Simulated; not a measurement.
# CaO (Fm-3m): La_Ca, q = 0

One charge state (0) of a substitutional impurity in CaO (Fm-3m), run in a cell of 54 host atoms with 1 Ca taken out and 1 La put in.

Main program and level: unnamed code; plane-wave PAW DFT, r2SCAN; relaxation and single points of a defect supercell.

## (1) Starting point

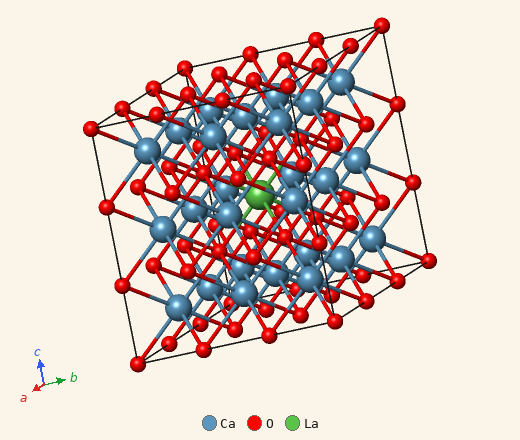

Start, viewed slightly off an axis; calcium blue, oxygen red, lanthanum green. Bonds to atoms that aren't drawn are left out. Some periodic images of atoms are drawn too.

The cell holds 54 atoms: 26 Ca, 27 O and 1 La. Cell: a = 10.173 Å, b = 10.173 Å, c = 10.173 Å, α = 60.0°, β = 60.0°, γ = 60.0°. It derives from CaO (space group Fm-3m). Nearest the centre at fractional (0.667, 0.667, 0.333): La51 at 0.00 Å, O28 at 2.40 Å, O44 at 2.40 Å, O32 at 2.40 Å, O34 at 2.40 Å, O46 at 2.40 Å, O50 at 2.40 Å, Ca21 at 3.39 Å.

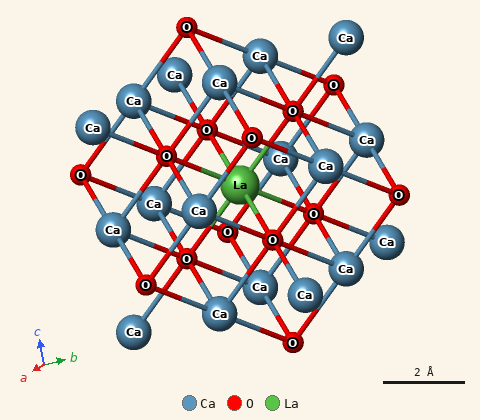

The atoms within 5 Å of the centre.

The host's dielectric constants go in as inputs: 3.85 for the electrons alone, 16.67 with the ions, computed on the host (DFPT, PBEsol, on the r2SCAN cell), and a cell off the functional's own equilibrium shifts the ionic part.

The cell's shortest repeat is 10.2 Å.

The run is spin-polarised, with the moment locked to 1 μB.

## (2) Geometry, r2SCAN

Random displacements of about 0.05 Å break the site symmetry at the start, so that the relaxation can reach a distorted minimum if there is one. Forces are taken at one point at (¼, ¼, ¼). The electron count is odd, so at least one spin is unpaired; this run locks the moment at 1 μB.

q0_M1.relax/input.yaml

```yaml
crystal:
  lattice:
    - [0.0, 7.19307716, 7.19307716]
    - [7.19307716, 0.0, 7.19307716]
    - [7.19307716, 7.19307716, 0.0]
  atoms:
    - { symbol: Ca, position: [0.0, 0.0, 0.0] }
    - { symbol: O, position: [0.16666667, 0.16666667, 0.16666667] }
    - { symbol: Ca, position: [0.0, 0.0, 0.33333333] }
    - { symbol: O, position: [0.16666667, 0.16666667, 0.5] }
    - { symbol: Ca, position: [0.0, 0.0, 0.66666667] }
    - { symbol: O, position: [0.16666667, 0.16666667, 0.83333333] }
    - { symbol: Ca, position: [0.0, 0.33333333, 0.0] }
    - { symbol: O, position: [0.16666667, 0.5, 0.16666667] }
    - { symbol: Ca, position: [0.0, 0.33333333, 0.33333333] }
    - { symbol: O, position: [0.16666667, 0.5, 0.5] }
    - { symbol: Ca, position: [0.0, 0.33333333, 0.66666667] }
    - { symbol: O, position: [0.16666667, 0.5, 0.83333333] }
    - { symbol: Ca, position: [0.0, 0.66666667, 0.0] }
    - { symbol: O, position: [0.16666667, 0.83333333, 0.16666667] }
    - { symbol: Ca, position: [0.0, 0.66666667, 0.33333333] }
    - { symbol: O, position: [0.16666667, 0.83333333, 0.5] }
    - { symbol: Ca, position: [0.0, 0.66666667, 0.66666667] }
    - { symbol: O, position: [0.16666667, 0.83333333, 0.83333333] }
    - { symbol: Ca, position: [0.33333333, 0.0, 0.0] }
    - { symbol: O, position: [0.5, 0.16666667, 0.16666667] }
    - { symbol: Ca, position: [0.33333333, 0.0, 0.33333333] }
    - { symbol: O, position: [0.5, 0.16666667, 0.5] }
    - { symbol: Ca, position: [0.33333333, 0.0, 0.66666667] }
    - { symbol: O, position: [0.5, 0.16666667, 0.83333333] }
    - { symbol: Ca, position: [0.33333333, 0.33333333, 0.0] }
    - { symbol: O, position: [0.5, 0.5, 0.16666667] }
    - { symbol: Ca, position: [0.33333333, 0.33333333, 0.33333333] }
    - { symbol: O, position: [0.5, 0.5, 0.5] }
    - { symbol: Ca, position: [0.33333333, 0.33333333, 0.66666667] }
    - { symbol: O, position: [0.5, 0.5, 0.83333333] }
    - { symbol: Ca, position: [0.33333333, 0.66666667, 0.0] }
    - { symbol: O, position: [0.5, 0.83333333, 0.16666667] }
    - { symbol: Ca, position: [0.33333333, 0.66666667, 0.33333333] }
    - { symbol: O, position: [0.5, 0.83333333, 0.5] }
    - { symbol: Ca, position: [0.33333333, 0.66666667, 0.66666667] }
    - { symbol: O, position: [0.5, 0.83333333, 0.83333333] }
    - { symbol: Ca, position: [0.66666667, 0.0, 0.0] }
    - { symbol: O, position: [0.83333333, 0.16666667, 0.16666667] }
    - { symbol: Ca, position: [0.66666667, 0.0, 0.33333333] }
    - { symbol: O, position: [0.83333333, 0.16666667, 0.5] }
    - { symbol: Ca, position: [0.66666667, 0.0, 0.66666667] }
    - { symbol: O, position: [0.83333333, 0.16666667, 0.83333333] }
    - { symbol: Ca, position: [0.66666667, 0.33333333, 0.0] }
    - { symbol: O, position: [0.83333333, 0.5, 0.16666667] }
    - { symbol: Ca, position: [0.66666667, 0.33333333, 0.33333333] }
    - { symbol: O, position: [0.83333333, 0.5, 0.5] }
    - { symbol: Ca, position: [0.66666667, 0.33333333, 0.66666667] }
    - { symbol: O, position: [0.83333333, 0.5, 0.83333333] }
    - { symbol: Ca, position: [0.66666667, 0.66666667, 0.0] }
    - { symbol: O, position: [0.83333333, 0.83333333, 0.16666667] }
    - { symbol: La, position: [0.66666667, 0.66666667, 0.33333333] }
    - { symbol: O, position: [0.83333333, 0.83333333, 0.5] }
    - { symbol: Ca, position: [0.66666667, 0.66666667, 0.66666667] }
    - { symbol: O, position: [0.83333333, 0.83333333, 0.83333333] }
  host:
    repeats: [3, 3, 3]
    atoms:
      - { symbol: Ca, position: [0.0, 0.0, 0.0] }
      - { symbol: O, position: [0.5, 0.5, 0.5] }
basis:
  ecutwfc: 500
  xc_grid: 2
hamiltonian:
  xc: r2scan
  pseudopotentials: { kind: paw, paw: { folder: soft_1 } }
kpoints:
  mp_grid: { grid: [1, 1, 1], shift: [0.25, 0.25, 0.25] }
magnetization:
  spin_polarized: true
  initial_magnetization: 1
  spin_locking: { lock_magnetization: hard }
scf:
  occupations: { method: fixed }
  max_iter: 60
output:
  forces: true
  charged_corrections:
    epsilon: 3.85
    static_epsilon: 16.67
    defect_position: [0.666667, 0.666667, 0.333333]
relax:
  f_tol: 0.02
  max_steps: 80
  random_displacement: { amplitude: 0.05, seed: 9802 }
checkpoint:
  write: "../q0_M1.relax.run"
  compress: false
  write_wavefunctions: true
  write_every: 100000
```

The run is started by

```sh
> dft run input.yaml --threads 4 --pin off --max-ram 7536MiB --backend cpu --events-out ev --progress --plain --runs-dir out
```

Numbers of over 12 decimals in the logs are rounded to 6 here.

Log:

```text
[... repeated set-up lines and file paths are left out, and long positions are rounded to six places ...]
Warning: This run holds its total moment fixed (magnetization.spin_locking.lock_magnetization: hard) and mixes its density by anderson or broyden (scf.mixing.algorithm, typed or taken by auto). [...]
Engine: dft, aarch64-unknown-linux-gnu
Pseudopotentials: kind: paw
Pseudopotential: Ca, paw, valence charge 10, recommended cutoff 500 eV (meta_gga), soft_1/Ca.paw
Pseudopotential: O, paw, valence charge 6, recommended cutoff 500 eV (meta_gga), soft_1/O.paw
Pseudopotential: La, paw, valence charge 11, recommended cutoff 500 eV (meta_gga), soft_1/La.paw
Functional definition: r2SCAN
  parameter k0 = 0.174
  parameter k1 = 0.065
  parameter a1 = 4.9479
  exchange = r2scan_x(k0 = k0, k1 = k1, a1 = a1)
  correlation = r2scan_c
Crystal: 54 atoms, lattice volume = 744.345 Å³
Basis set: ecut = 500 eV, 18883 PW (Γ), exchange–correlation on 150×150×150 points (8 copies of the dense FFT grid, shifted against one another)
Bands: 271, of which v1, the nominal top of the filled ones, is band 217 counted from 1 (216 counted from 0)
Symmetry: 1 space group operations
k-points: 1
Non-local potential: Ca, projectors of the file, l = 0: 3, l = 1: 2, l = 2: 2
Non-local potential: O, projectors of the file, l = 0: 2, l = 1: 2, l = 2: 1
Non-local potential: La, projectors of the file, l = 0: 3, l = 1: 2, l = 2: 2, l = 3: 3
PAW form: soft (Blöchl's): semilocal exchange-correlation on the pseudo side does not see the compensation charge
PAW frozen core: Ca, regenerated for the run's functional (the file was generated under x = pbe(κ = 0.804, μ = 0.219515), c = pbe(β = 0.066725))
PAW frozen core: O, regenerated for the run's functional (the file was generated under x = pbe(κ = 0.804, μ = 0.219515), c = pbe(β = 0.066725))
PAW frozen core: La, regenerated for the run's functional (the file was generated under x = pbe(κ = 0.804, μ = 0.219515), c = pbe(β = 0.066725))
PAW one-centre angular grid: Ca, 302 points (default); XC on 160 Gauss nodes
PAW one-centre angular grid: O, 302 points (default); XC on 160 Gauss nodes
PAW one-centre angular grid: La, 974 points (default); XC on 160 Gauss nodes
Initial density: superposition of atomic densities (chi_scale 0.1, normalization cell, long waves kept (reshape's long-wave potential 0.04 eV rms))
Starting moments: Σ|m| = 1 μB on 54 of 54 sites
Initial wavefunctions: pseudopotential atomic-orbital guess
Functional: x = r2scan, c = r2scan; τ floored in thin density (d = 2e-4 eV/Å³)
SCF iter   1: F=—  HF=-69084.470463 eV  |F-HF|=—  |Δ(HF+E_count)|=         —  Δρ=4.35e-2 (↑4.35e-2 ↓4.29e-2)  dr2=4.75e1  dr2_τ=2.98e-1  dr2_m=1.02e-2  M=1.000 μB ∫|m|=1.011 μB  β_m=1.20  ethr=3.10e-3  ⟨swp⟩=7.0  Hψ=1702  notcnv=0  defer=108
preconditioner: auto → Resta (q_TF=auto, 2.493 Å⁻¹)  ε∞=3.2  [insulator: Δε(μ)=0.026 eV  Ē_g=17.826 eV  n_scr=180 (ndim 8)  ℏωp=26.5 eV  f_vac=0.000  ε∞_Penn≈3.2]
spin=Collinear: Resta preconditioning applied to the charge; magnetization (m = ρ↑ − ρ↓) channel mixes plain (no charge-response kernel on spin).
SCF iter   2: F=—  HF=-69079.808649 eV  |F-HF|=—  |Δ(HF+E_count)|=    4.66e0  Δρ=1.89e-2 (↑1.89e-2 ↓1.88e-2)  dr2=1.07e1  dr2_τ=2.03e-1  dr2_m=9.96e-4  M=1.000 μB ∫|m|=1.061 μB  β_m=1.20  ethr=3.10e-3  ⟨swp⟩=3.5  Hψ=1035  notcnv=0  defer=102  κ⁻¹=1.0e0(r=1)
SCF iter   3: F=—  HF=-69079.646113 eV  |F-HF|=—  |Δ(HF+E_count)|=   1.63e-1  Δρ=1.18e-2 (↑1.18e-2 ↓1.18e-2)  dr2=4.53e0  dr2_τ=4.81e-2  dr2_m=2.00e-4  M=1.000 μB ∫|m|=1.083 μB  β_m=1.20  ethr=2.47e-3  ⟨swp⟩=3.5  Hψ=935  notcnv=0  defer=101  κ⁻¹=3.7e-2(r=2)
SCF iter   4: F=—  HF=-69080.874218 eV  |F-HF|=—  |Δ(HF+E_count)|=    1.23e0  Δρ=4.50e-3 (↑4.48e-3 ↓4.50e-3)  dr2=5.08e-1  dr2_τ=8.17e-3  dr2_m=2.64e-4  M=1.000 μB ∫|m|=1.091 μB  β_m=1.20  ethr=1.05e-3  ⟨swp⟩=3.0  Hψ=967  notcnv=0  defer=103  κ⁻¹=7.1e-3(r=3)
SCF iter   5: F=—  HF=-69081.023934 eV  |F-HF|=—  |Δ(HF+E_count)|=   1.50e-1  Δρ=2.76e-3 (↑2.76e-3 ↓2.73e-3)  dr2=1.27e-1  dr2_τ=3.26e-3  dr2_m=1.85e-5  M=1.000 μB ∫|m|=1.108 μB  β_m=1.20  ethr=1.17e-4  ⟨swp⟩=3.0  Hψ=889  notcnv=0  defer=104  κ⁻¹=8.6e-4(r=4)
SCF iter   6: F=—  HF=-69081.060267 eV  |F-HF|=—  |Δ(HF+E_count)|=   3.63e-2  Δρ=4.63e-4 (↑4.36e-4 ↓4.63e-4)  dr2=3.95e-3  dr2_τ=1.24e-4  dr2_m=7.61e-5  M=1.000 μB ∫|m|=1.112 μB  β_m=1.20  ethr=2.94e-5  ⟨swp⟩=4.0  Hψ=840  notcnv=0  defer=105  κ⁻¹=7.8e-5(r=5)
SCF iter   7: F=—  HF=-69081.063776 eV  |F-HF|=—  |Δ(HF+E_count)|=   3.51e-3  Δρ=2.79e-4 (↑2.79e-4 ↓2.66e-4)  dr2=1.24e-3  dr2_τ=5.13e-5  dr2_m=2.24e-5  M=1.000 μB ∫|m|=1.108 μB  β_m=1.20  ethr=9.12e-7  ⟨swp⟩=3.0  Hψ=929  notcnv=0  defer=105  κ⁻¹=2.2e-5(r=6)
SCF iter   8: F=—  HF=-69081.064949 eV  |F-HF|=—  |Δ(HF+E_count)|=   1.17e-3  Δρ=1.88e-4 (↑1.88e-4 ↓1.69e-4)  dr2=6.91e-4  dr2_τ=1.87e-5  dr2_m=6.80e-6  M=1.000 μB ∫|m|=1.105 μB  β_m=1.20  ethr=2.86e-7  ⟨swp⟩=3.0  Hψ=891  notcnv=0  defer=105  κ⁻¹=4.3e-6(r=7)
SCF iter   9: F=—  HF=-69081.065237 eV  |F-HF|=—  |Δ(HF+E_count)|=   2.88e-4  Δρ=1.24e-4 (↑1.24e-4 ↓1.18e-4)  dr2=3.64e-4  dr2_τ=7.47e-6  dr2_m=1.40e-6  M=1.000 μB ∫|m|=1.105 μB  β_m=1.20  ethr=1.60e-7  ⟨swp⟩=2.5  Hψ=828  notcnv=0  defer=105  κ⁻¹=2.1e-6(r=8)
[...]
relax step   1: F+E_penalty+E_count = -69081.06543780 eV  Δ(F+E_penalty+E_count) = +0.000e0 eV  max|allowed force component| = 1.294e0 eV/Å  Δτ_max = 0.0000 Å  (13 SCF iters, dr2 threshold 1.00e-5 eV, accepted)
[...]
relax step   2: F+E_penalty+E_count = -69080.93233767 eV  Δ(F+E_penalty+E_count) = +1.331e-1 eV  max|allowed force component| = 1.493e0 eV/Å  Δτ_max = 0.1958 Å  (9 SCF iters, dr2 threshold 1.00e-4 eV, rejected (line search))
relax step   3: F+E_penalty+E_count = -69081.81484388 eV  Δ(F+E_penalty+E_count) = -7.494e-1 eV  max|allowed force component| = 1.539e-1 eV/Å  Δτ_max = 0.0910 Å  (14 SCF iters, accepted)
relax step   4: F+E_penalty+E_count = -69081.50797341 eV  Δ(F+E_penalty+E_count) = +3.069e-1 eV  max|allowed force component| = 6.798e-1 eV/Å  Δτ_max = 0.1000 Å  (11 SCF iters, dr2 threshold 1.48e-6 eV, rejected (line search))
relax step   5: F+E_penalty+E_count = -69081.83325096 eV  Δ(F+E_penalty+E_count) = -1.841e-2 eV  max|allowed force component| = 2.127e-2 eV/Å  Δτ_max = 0.0189 Å  (12 SCF iters, accepted)
[...]
relax step   6: F+E_penalty+E_count = -69081.83374849 eV  Δ(F+E_penalty+E_count) = -4.975e-4 eV  max|allowed force component| = 1.514e-2 eV/Å  Δτ_max = 0.0025 Å  (8 SCF iters, accepted)
NSCF: frozen V_eff on 1 k-points
the band table was solved once a step of the walk had ended and its energy, with any forces and stress, was formed, with the checks that follow a solve (2475 applications of the Hamiltonian). They found nothing against the state; [...]
iter 1 solved again at ethr=3.33e-12 eV; its pass at ethr=3.10e-3 eV (dr2=1.44e-8 eV) is discarded
SCF iter   1: F=—  HF=-69081.833748 eV  |F-HF|=—  |Δ(HF+E_count)|=         —  Δρ=9.21e-7 (↑9.21e-7 ↓8.62e-7)  dr2=1.44e-8  dr2_τ=3.62e-10  dr2_m=4.25e-10  M=1.000 μB ∫|m|=1.103 μB  β_m=1.20  ethr=3.33e-12  ⟨swp⟩=3.0  Hψ=1942  notcnv=0
SCF iter   2: F=-69081.833748 eV  HF=-69081.833748 eV  |F-HF|=3.49e-10  |Δ(HF+E_count)|=   3.16e-9  Δρ=6.97e-7 (↑6.97e-7 ↓6.22e-7)  dr2=1.01e-8  dr2_τ=1.88e-10  dr2_m=7.66e-11  M=1.000 μB ∫|m|=1.103 μB  ethr=3.33e-12  ⟨swp⟩=3.0  Hψ=1175  notcnv=0
SCF 7 converged in 2 iterations: F = -69081.833748 eV  dr2 = 1.01e-8
NSCF: frozen V_eff on 1 k-points
the band table was solved once a step of the walk had ended and its energy, with any forces and stress, was formed, with the checks that follow a solve (1799 applications of the Hamiltonian). They found nothing against the state; [...]
SCF converged after 2 iterations
Stability not checked: this state was not tested for a lower state beside it, because the mixer in use, unlike msr1, does not test its closes by its own steps (another_mixer; see scf.mixing.algorithm and scf.lower_state_search)
Magnetization: 1.0000 μB (217.0000 up, 216.0000 down)
Absolute magnetization: 1.1090 μB (∫|ρ↑−ρ↓|, with the PAW one-centre terms)
Spin contamination: 0.0010 ħ² per cell (⟨S²⟩ above its minimum at these occupations)
Per-site moments (μB) at R_I (Å): [(0.010597, 0.977297), (-0.000596717, 0.975995), (0.00689399, 0.986191), [... 51 left out ...]
Free energy (F): -69081.833748 eV
Harris-Foulkes:  -69081.833748 eV  (|F-HF|=3.49e-10)
Internal energy: -69081.833748 eV  (E = F + TS)
E sigma→0 (E₀):  -69081.833748 eV
Fermi energy:    12.017899 (↑ 12.017899, ↓ 7.572231) eV
--- Per-component energies (eV) ---
  E_band       = -2863.128911
  E_kinetic    = 11467.869250
  E_local      = -23499.458980  (includes V_loc(G=0)·N_el)
  E_nonlocal   = 3812.249548
  E_hartree    = 7830.400986
  E_xc         = -5415.953849
  E_vxc        = -7677.995480  (∫ρ·V_xc dr)
  E_paw        = -32535.204939  (= ΣΔE_a)
  E_vpaw       = -3096.248068  (= ΣTr[D̂ρ^β])
  E_aug_tail   = 0.007230  (compensation charges beyond the density's cutoff)
  E_vtau       = 469.645646  (kinetic-family band-sum trace: ∫τ·v_τ [+ j·A + Jᵃ·Aᵃ] dr)
  E_ewald      = -30735.211503
  E_core_change = -6.531491  (= ΣΔE_core)
  E_smearing   = -0.000000  (= −TS)
  E_closure    = -0.000000  (closes the sum)
  Σ components = -69081.833748   (vs F -69081.833748, Δ=0.00e0)
--- Forces (eV/Å), atoms counted from 1 ---
  atom   1  Ca     0.00330289     0.00645388    -0.00965792
  atom   2  O      0.00201339     0.00387592     0.00357875
  [... 25 atoms left out ...]
  atom  28  O     -0.00163255     0.00129436     0.00092405
  [... 3 atoms left out ...]
  atom  32  O      0.00222684     0.01587938     0.00592449
  atom  33  Ca     0.00164780    -0.00193738    -0.01155629
  atom  34  O      0.01099631     0.00029530     0.00639570
  atom  35  Ca    -0.00498525    -0.00199426     0.00151175
  [... 8 atoms left out ...]
  atom  44  O     -0.01105102    -0.00264374    -0.00470556
  atom  45  Ca     0.00041740     0.00135661    -0.00088596
  atom  46  O      0.00637373    -0.00964953     0.00262295
  [... 3 atoms left out ...]
  atom  50  O      0.00252385    -0.00000349     0.00586438
  atom  51  La     0.01126024    -0.01372056     0.00222047
  [... 3 atoms left out ...]
  max |Σ_I F_I| component: 3.89e-2 eV/Å
--- Band table (eV) ---
  k-point 0 ↑: bands = ["-31.2893", "-31.2525", "-31.2466", "-31.2434", [... 263 left out ...] "15.6742", "15.7969", "15.8795", "15.8806"]
  k-point 0 ↓: bands = ["-31.2707", "-31.2346", "-31.2254", "-31.2220", [... 263 left out ...] "15.7233", "15.8397", "15.8999", "15.9006"]
--- Relaxed structure (6 steps of the walk, 4 accepted, 0 SCFs on fresh bases) ---
  F+E_penalty+E_count = -69081.83374849 eV   max|allowed force component| = 1.514e-2 eV/Å
  atoms:
    - { symbol: Ca, position: [0.001090, 0.000871, -0.000800] }
    - { symbol: O, position: [0.166565, 0.166440, 0.167477] }
    [... 25 atoms left out ...]
    - { symbol: O, position: [0.497005, 0.496861, 0.505558] }
    [... 3 atoms left out ...]
    - { symbol: O, position: [0.496799, 0.838150, 0.164121] }
    - { symbol: Ca, position: [0.331150, 0.665919, 0.333163] }
    - { symbol: O, position: [0.495292, 0.835955, 0.503603] }
    - { symbol: Ca, position: [0.329086, 0.666505, 0.671759] }
    [... 8 atoms left out ...]
    - { symbol: O, position: [0.838352, 0.496945, 0.164363] }
    - { symbol: Ca, position: [0.666071, 0.330743, 0.333311] }
    - { symbol: O, position: [0.836654, 0.494752, 0.503751] }
    [... 3 atoms left out ...]
    - { symbol: O, position: [0.836487, 0.836107, 0.162446] }
    - { symbol: La, position: [0.666876, 0.666393, 0.333968] }
    [... 3 atoms left out ...]
```

Wall time 3.9 min (4 threads of Arm Neoverse V2, shared host); peak memory 3.2 GiB.

Relaxation path:

```
step  energy less that of the first step (eV)  largest force component (eV/Å)
   1                                   0.0000                          1.2945
   2                                   0.1331                          1.4927
   3                                  -0.7494                          0.1539
   4                                  -0.4425                          0.6798
   5                                  -0.7678                          0.0213
   6                                  -0.7683                          0.0151
```

Relaxation steps 2, 4 were tried and not accepted.

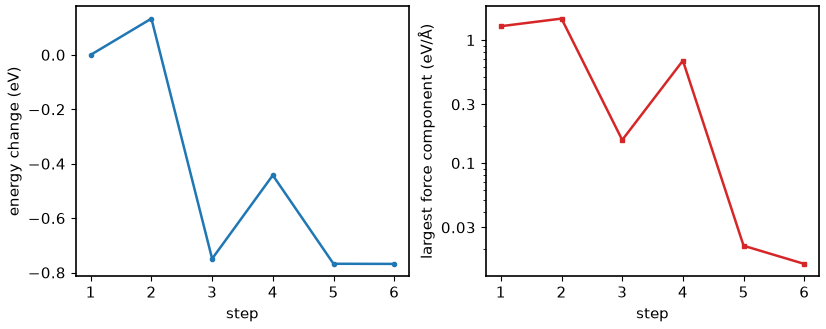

Energy and largest force along the relaxation.

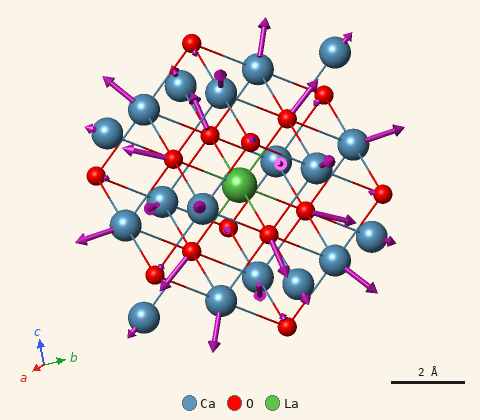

Displacements in the relaxation from the typed sites near the centre, exaggerated, the mean shift taken out; the longest in the cell stands for 0.05 Å.

The atoms that moved most (Å, from the sites as typed, ahead of the random displacement, the mean shift of all atoms taken out):

```
atom      dx      dy      dz  length
 O32   0.013  -0.047   0.012   0.050
 O46  -0.014   0.045  -0.014   0.049
 O28   0.014   0.013  -0.044   0.048
 O50  -0.014  -0.013   0.043   0.047
 O44  -0.042   0.014   0.014   0.047
 O34   0.041  -0.013  -0.015   0.046
Ca21   0.031  -0.032   0.000   0.045
Ca13  -0.032   0.000   0.032   0.045
```

The largest force component ends at 0.0151 eV/Å, within the tolerance of 0.02 eV/Å. The energy fell by 0.77 eV, counted from the randomly displaced start.

Neighbours of La51 at the end:

```
atom  distance (Å)
 O44         2.439
 O34         2.440
 O50         2.441
 O28         2.441
 O46         2.443
 O32         2.445
Ca15         3.421
Ca33         3.422
Ca45         3.422
Ca49         3.422
Ca53         3.423
Ca39         3.424
 Ca9         3.434
Ca47         3.434
Ca13         3.435
Ca37         3.436
```

[end of part 1 of 2]

[Logs are printed without paths, hosts, clocks, repeated set-up lines and the standing remarks that a program may print on its own settings, such as how far it seeks lower states.]

[Hosts, paths, dates, database ids (printed as entryN), source tags and the programs' standing remarks are cut or masked in the printed files.]

[A defect's name tells the site on which it was built; relaxed atoms can leave that site.]

[For some hosts the program warned that the k-mesh of the response run may be too coarse for force constants and the static dielectric constant; such warnings are not shown here.]
